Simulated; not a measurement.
# V_Si in SiO2 (P3_221), charge −2, part 2 of 2

How does the lattice of SiO2 (P3_221) respond to V_Si at charge −2, and which states lie at the filling edge? The model is a cell of 72 host atoms with 1 Si taken out.

Plane-wave PAW DFT, PBEsol; relaxation and single points of a defect supercell at fixed charge in a uniform background.

So far: Set-up; Geometry, PBEsol.

## Step 2: Geometry, PBEsol (continued)

Level of this step: plane-wave PAW DFT, PBEsol; relaxation of all atoms of a defect supercell at fixed charge in a uniform background.

The steps of the relaxation:

| step | energy less that of the first step (eV) | largest force component (eV/Å) |
| --- | --- | --- |
| 1 | 0.0000 | 4.2345 |
| 2 | -2.0032 | 2.6256 |
| 3 | -3.5021 | 0.5406 |
| 4 | -3.6874 | 0.2480 |
| 5 | -3.6477 | 0.5443 |
| 6 | -3.7630 | 0.1660 |
| 7 | -3.7728 | 0.0346 |
| 8 | -3.7741 | 0.0080 |

Relaxation step 5 was tried and not accepted.

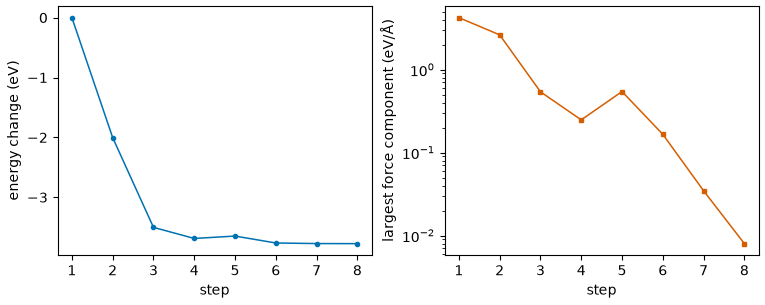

Energy and largest force along the relaxation.

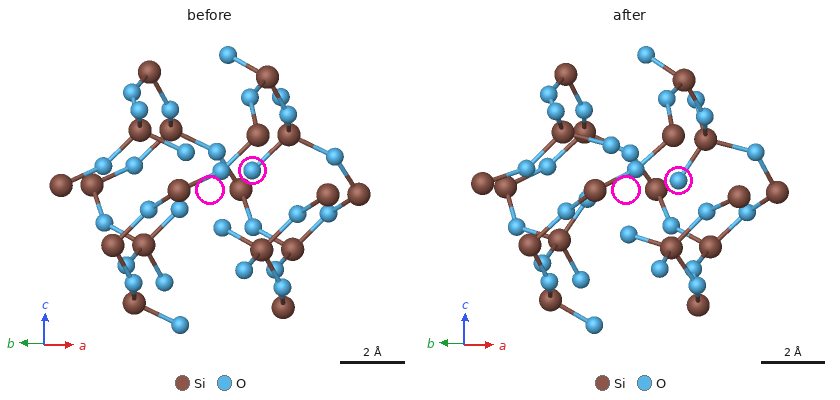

Before and after: the atoms that start within 5 Å of the centre. O16, which moves most, is ringed if it is among them. A ring with no atom in it marks the empty centre.

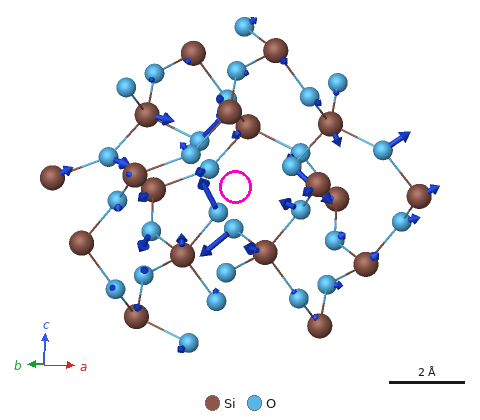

Displacements in the relaxation from the typed sites near the centre, exaggerated, the mean shift taken out; the longest in the cell stands for 0.48 Å. A ring marks the centre wherever it is empty.

The atoms that moved most (Å, from the sites as typed, ahead of the random displacement, the mean shift of all atoms taken out):

| atom | dx | dy | dz | length |
| --- | --- | --- | --- | --- |
| O16 | 0.368 | -0.013 | -0.305 | 0.478 |
| O5 | -0.190 | 0.308 | 0.300 | 0.470 |
| O14 | 0.230 | -0.183 | 0.246 | 0.383 |
| O7 | -0.273 | 0.106 | -0.240 | 0.378 |
| O50 | 0.204 | 0.010 | 0.155 | 0.256 |
| O24 | -0.092 | 0.177 | -0.153 | 0.251 |
| O52 | 0.174 | -0.095 | -0.066 | 0.209 |
| O22 | -0.167 | 0.101 | 0.065 | 0.206 |

The largest force component ends at 0.0080 eV/Å, within the tolerance of 0.02 eV/Å. The energy fell by 3.77 eV, counted from the randomly displaced start.

Neighbours of the ideal centre at the end:

| atom | distance (Å) |
| --- | --- |
| O7 | 1.748 |
| O14 | 1.752 |
| O5 | 1.871 |
| O16 | 1.883 |
| Si10 | 2.909 |
| Si3 | 2.913 |
| Si20 | 3.049 |
| Si45 | 3.058 |

## Step 3: Single point

The relaxed structure is kept and the sampling changed to a 2×2×2 shifted mesh. This run also reports how far each state near the gap is spread.

The sampling is now a 2×2×2 shifted mesh.

File qm2.point/input.yaml:

```yaml
crystal:
  checkpoint: "../qm2.relax_smeared.run"
  host: checkpoint
total_charge: -2
basis:
  ecutwfc: 420
  xc_grid: 2
hamiltonian:
  xc: pbesol
kpoints:
  mp_grid: { grid: [2, 2, 2], shift: [0.5, 0.5, 0.5] }
scf:
  occupations: { method: fermi_dirac, width: 0.01 }
  max_iter: 80
output:
  forces: true
  eigenvalues: true
  charged_corrections:
    epsilon: [2.49, 2.49, 2.52]
    static_epsilon: [4.62, 4.62, 4.85]
    defect_position: [0.264813, 0.264813, 0.5]
  eigenstates: { localisation: true }
  populations: true
checkpoint:
  read: "../qm2.relax_smeared.run"
  write: "../qm2.point.run"
  compress: false
  write_wavefunctions: false
  write_every: 100000
```

Command:

```bash
$ dft run input.yaml --threads 8 --pin off --max-ram 22609MiB --backend cpu --events-out ev --progress --plain --runs-dir out
```

Numbers of over 12 decimals in the logs are rounded to 6 here.

Output:

```text
[...]
crystal.checkpoint: the structure is that of <dir>, a `relax` run, at its step 8: its result, under pbesol at a charge of -2 e; 71 atoms read, 0 with a starting moment; crystal.structure_sha256 for this input is
[...]
Crystal: 71 atoms, lattice volume = 922.944 Å³
Basis set: ecut = 420 eV, 18049 PW (Γ), exchange–correlation on 144×144×150 points (8 copies of the dense FFT grid, shifted against one another)
Bands: 262, of which v1, the nominal top of the filled ones, is band 191 counted from 1 (190 counted from 0)
Symmetry: 1 space group operations
[...]
k-points: 4 of 8 (time reversal used)
[...]
Stability of the state it starts from, as read at its close in the unpolarized treatment: not read negative (Ritz values of 1 − χ₀K, real part plus size of imaginary part, from 1.1 to 1.2, by its mixing steps under no symmetry)
[...]
iter 1 solved again at ethr=1.71e-6 eV; its pass at ethr=3.10e-3 eV (dr2=6.55e-3 eV) is discarded
[...]
SCF iter  38: F=-41273.517531 eV  HF=-41273.517531 eV  |F-HF|=4.55e-8  |Δ(HF+E_count)|=   8.65e-9  Δρ=2.86e-6  dr2=7.45e-8  ethr=2.62e-11  ⟨swp⟩=2.0  Hψ=2641  notcnv=0
SCF 1 converged in 38 iterations: F = -41273.517531 eV  dr2 = 7.45e-8
[...]
SCF converged after 38 iterations
Free energy (F): -41273.517531 eV
[...]
Internal energy: -41273.481965 eV  (E = F + TS)
E sigma→0 (E₀):  -41273.499748 eV
Entropy (-TS):   -0.035566 eV (-0.501 meV/atom)
Fermi energy:    3.471189 eV
[...]
--- Forces (eV/Å), atoms counted from 1 ---
  atom   1  Si    -0.00769988     0.00081037    -0.00048825
  atom   2  Si     0.00357654     0.00148044    -0.00144781
  atom   3  Si     0.00839294    -0.00347955     0.00413735
  [... 1 atom left out ...]
  atom   5  O     -0.00801147    -0.00156042     0.00268264
  [... 1 atom left out ...]
  atom   7  O     -0.00536993    -0.00055352    -0.00229042
  [... 2 atoms left out ...]
  atom  10  Si    -0.00577813     0.00378898     0.00027496
  [... 3 atoms left out ...]
  atom  14  O      0.00373640    -0.00111195    -0.00336904
  [... 1 atom left out ...]
  atom  16  O      0.00228482    -0.00794834    -0.00011511
  [... 3 atoms left out ...]
  atom  20  Si    -0.00856339     0.00057771    -0.00159312
  [... 1 atom left out ...]
  atom  22  O      0.00351051     0.00050081     0.00164053
  [... 22 atoms left out ...]
  atom  45  Si    -0.00091589    -0.00837674     0.00328829
  [... 6 atoms left out ...]
  atom  52  O     -0.00105180     0.00212018    -0.00223578
  [... 19 atoms left out ...]
  max |Σ_I F_I| component: 3.97e-5 eV/Å
[...]
F Makov-Payne    = n/a  (the rows are of the electrons' constant alone; dft place-levels tells what screens the charge)
[...]
--- Band table (eV) ---
[...]
[... further k-points left out ...]
--- Löwdin populations: 71 sites ---
  site symbol       q [e]
     0     Si      2.2450
     1     Si      2.2449
     2     Si      2.3000
  [... 1 atom left out ...]
     4      O      6.6398
  [... 1 atom left out ...]
     6      O      6.6323
  [... 2 atoms left out ...]
     9     Si      2.3000
  [... 3 atoms left out ...]
    13      O      6.6328
  [... 1 atom left out ...]
    15      O      6.6402
  [... 3 atoms left out ...]
    19     Si      2.3048
  [... 1 atom left out ...]
    21      O      6.7737
  [... 22 atoms left out ...]
    44     Si      2.3047
  [... 6 atoms left out ...]
    51      O      6.7736
  [... 19 atoms left out ...]
  spilling = 0.013673 (of n_electrons = 382.000000)
```

Elapsed: 100 s, on 8 threads of Arm Neoverse V2, shared host; peak memory 4.4 GiB.

Under PBEsol at a 2×2×2 shifted mesh the largest force component on this structure is 0.02 eV/Å.

From eigenstates.tsv, first k-point; energies on the run's zero. The participation number counts the atoms that a state is spread over, of 71; bands count from 0.

| spin | band | energy (eV) | occupation | participation | largest share on | share |
| --- | --- | --- | --- | --- | --- | --- |
| both | 186 | 3.054 | 2.00 | 6.2 | O16 | 0.22 |
| both | 187 | 3.139 | 2.00 | 3.6 | O5 | 0.37 |
| both | 188 | 3.250 | 2.00 | 5.5 | O5 | 0.26 |
| both | 189 | 3.457 | 1.62 | 4.2 | O7 | 0.36 |
| both | 190 | 3.465 | 1.30 | 5.5 | O5 | 0.26 |
| both | 191 | 3.468 | 1.17 | 5.6 | O5 | 0.22 |
| both | 192 | 8.488 | 0.00 | 62.7 | O59 | 0.03 |
| both | 193 | 9.152 | 0.00 | 55.1 | O33 | 0.04 |
| both | 194 | 9.198 | 0.00 | 49.4 | O8 | 0.04 |
| both | 195 | 9.408 | 0.00 | 54.3 | O69 | 0.04 |
| both | 196 | 9.832 | 0.00 | 53.4 | O40 | 0.04 |

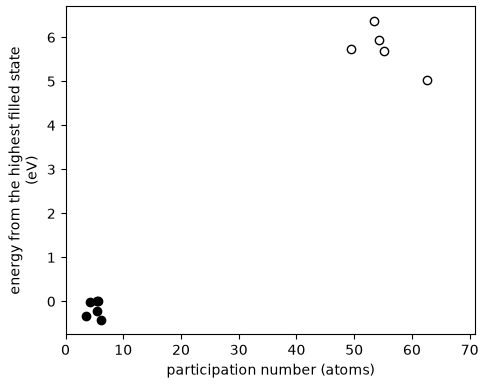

States next to the filling edge at the first k-point: energy against spread. Filled marks are occupied, open marks empty.

Löwdin populations of the atoms near the centre, and their excess over far atoms of the same element, which can also hold differences between inequivalent host sites (the log counts sites from 0):

| atom | distance from the centre (Å) | electrons | excess |
| --- | --- | --- | --- |
| O7 | 1.75 | 6.632 | -0.151 |
| O14 | 1.75 | 6.633 | -0.150 |
| O5 | 1.87 | 6.640 | -0.143 |
| O16 | 1.88 | 6.640 | -0.143 |
| Si10 | 2.91 | 2.300 | 0.051 |
| Si3 | 2.91 | 2.300 | 0.051 |
| Si20 | 3.05 | 2.305 | 0.056 |
| Si45 | 3.06 | 2.305 | 0.056 |

## Step 4: What came out

```
charge                                                                 : −2
total moment                                                           : none, the run has no spin polarisation
energy over the lowest state of this charge, uncorrected               : 0.45 eV
energy gained in the first finished relaxation of this state as set up : 3.77 eV, from the randomly displaced start
largest displacement from the ideal sites                              : 0.48 Å
atoms nearest to the centre                                            : O 1.75, O 1.75, O 1.87, O 1.88, Si 2.91, Si 2.91 Å
states at the filling edge                                             : filled in part
```

**Reading.** At charge −2 the cell relaxes by 3.77 eV from its start (a figure that depends in part on that start) in its first finished relaxation; after the last one (PBEsol) atoms stand up to 0.48 Å from the ideal sites. Another run of this charge, with another spin or start, lies 0.45 eV lower under PBEsol at a 2×2×2 shifted mesh, so this is not the ground state. The energy fell by 3.774 eV from the randomly displaced start; against the sites as typed, O16 ends farthest off, by 0.48 Å, once the mean shift is taken out. Under PBEsol at a 2×2×2 shifted mesh, some levels at the filling edge are filled in part, under a smearing of 0.01 eV. Fixed occupations did not converge here, and a width of 0.01 eV did. Limits: PBEsol makes the gap too small and tends to spread out bound carriers.

[Logs are printed without paths, hosts, clocks, repeated set-up lines and the standing remarks that a program may print on its own settings, such as how far it seeks lower states.]

[Hosts, paths, dates, database ids (printed as entryN), source tags and the programs' standing remarks are cut or masked in the printed files.]

[A defect's name tells the site on which it was built; relaxed atoms can leave that site.]

[For some hosts the program warned that the k-mesh of the response run may be too coarse for force constants and the static dielectric constant; such warnings are not shown here.]
